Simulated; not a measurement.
# Charge states of Se_Cl in ZnCl₂

Se on a Cl site (Se_Cl) in ZnCl₂ (I4̄2d), in a supercell of 72 atoms. The total energies were computed with LDA. Formation energies are given with chemical potentials of the pure elements. For Cl that is the Cl-rich limit. Other conditions shift all charge states alike, by an amount that depends on the compounds of Se too. The solid line is the lowest formation energy, dotted lines continue each charge state, and the slope is the charge.

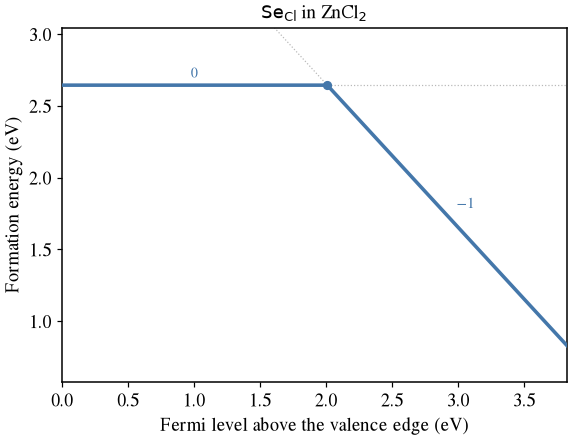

**Which charge state is the lowest with the Fermi level 2.3 eV above the valence edge, and what does the defect cost there?** −1, at 2.35 eV.

**Where is the level ε(0/−1)?** 2.01 eV above the valence edge, which is 1.82 eV below the conduction edge.

Charge states from 0 to −1 were run. Charged states carry corrections for the periodic images and the potential's zero, of up to 0.24 eV. The gap of 3.83 eV is that of LDA, which is as a rule too small; with a hybrid functional levels can move by an eV or more too. Se is taken from the pure element. If one of its compounds is more stable under these conditions, the defect costs more, by the same amount in every charge state. Whether ZnCl₂ takes this structure at room conditions isn't tested here.

Wall times in the study that this comes from, which may hold more runs than are used here, all on 4 threads of Arm Neoverse V1, shared host:

| run | level | formula | atoms | charge | k-mesh | cutoff | wall time |
| --- | --- | --- | --- | --- | --- | --- | --- |
| cell relaxation | LDA | ZnCl2 | 6 | 0 | 7×7×7 | 420 eV | 40 s |
| DFPT phonons | LDA | ZnCl2 | 6 | 0 | 7×7×7 | 420 eV | 5.7 min |
| relaxation of atoms | LDA | Zn24SeCl47 | 72 | -1 | 1×1×1 | 420 eV | 4.5 min |
| relaxation of atoms | LDA, spin-polarised | Zn24SeCl47 | 72 | 0 | 1×1×1 | 420 eV | 8.9 min |
| relaxation of atoms | LDA | ZnCl2 | 18 | 0 | 2×2×1 | 420 eV | 11 s |
| SCF | LDA | Zn24SeCl47 | 72 | -1 | 1×1×1 | 420 eV | 91 s |
| SCF and fields at the nuclei | LDA, spin-polarised | Zn24SeCl47 | 72 | 0 | 1×1×1 | 420 eV | 3.3 min |
| SCF and bands | LDA | ZnCl2 | 18 | 0 | 2×2×1 | 420 eV | 5.2 min |
| place-levels (post-processing) | LDA | Zn24SeCl47 | 72 | 0 | – | – | 0.17 s |

Each time is that of one step. Some steps read the files of earlier runs, which need not all be listed here.
